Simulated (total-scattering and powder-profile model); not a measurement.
# Ripples and resolution in the pair distribution function of Li₃BrO

Li₃BrO, cubic, space group Pm3̄m (No. 221), with a = 4.056 Å. G(r) was computed from the structure for neutrons, with the data cut at Q = 8 and 40 Å⁻¹.

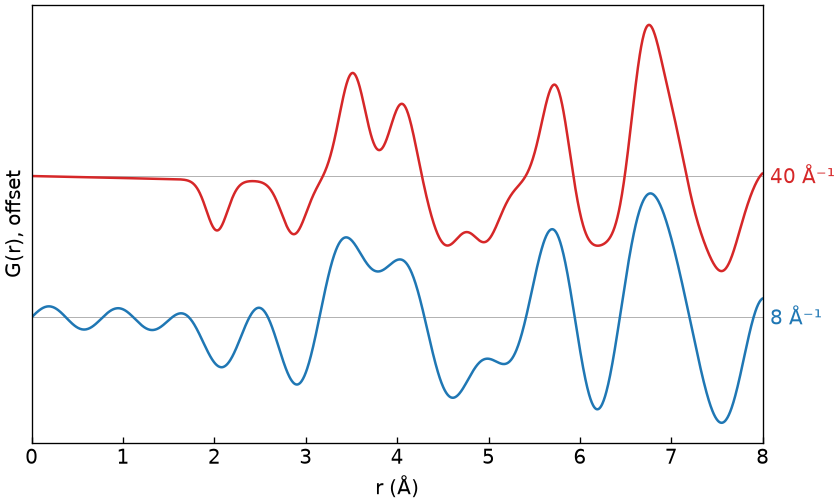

Two distances can be told apart only if they differ by about π/Q_max, which is 0.39 Å at 8 Å⁻¹ and 0.08 Å at 40 Å⁻¹. Thermal motion sets another limit: the pairs at the first distance alone give a peak about 0.27 Å wide, however far the data go. The cut also leaves ripples around every peak, with a period of about 2π/Q_max, 0.79 Å in the lowest curve. They are no distances, though they look like small peaks.
